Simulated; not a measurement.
# Neighbours in As₂O₃, shell by shell

Arsenolite (As₂O₃) (space group Fd3̄m, No. 227), a = 11.066 Å. Cell and atoms were relaxed with PBEsol.

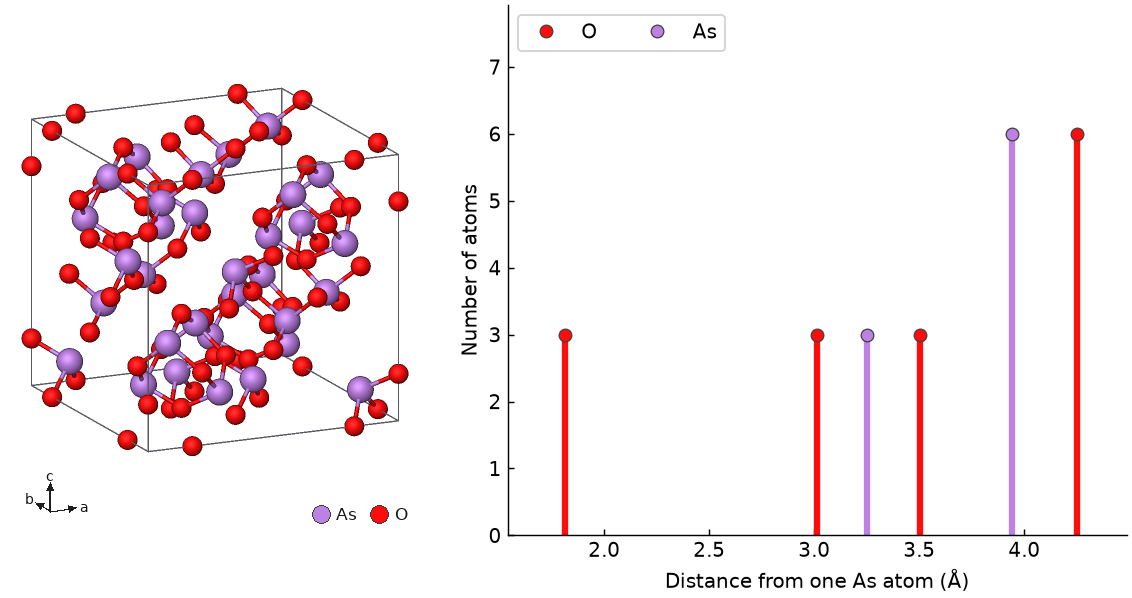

Counting outward from one As, the atoms come in shells: 3 O at 1.81 Å, 3 O at 3.01 Å, 3 As at 3.25 Å and 3 O at 3.50 Å. A pair distribution function has its peaks at these distances, each broadened by the atoms' motion. The nearest other As atoms lie 3.25 Å away, 1.79 times as far as the first shell.

| distance (Å) | element | atoms |
| --- | --- | --- |
| 1.813 | O | 3 |
| 3.013 | O | 3 |
| 3.249 | As | 3 |
| 3.503 | O | 3 |
| 3.941 | As | 6 |
| 4.250 | O | 6 |

The run (cell relaxation, PBEsol, As2O3, 20 atoms, k-mesh 4×4×4, cutoff 420 eV) took 30 s on 8 threads of Arm Neoverse V1, shared host.
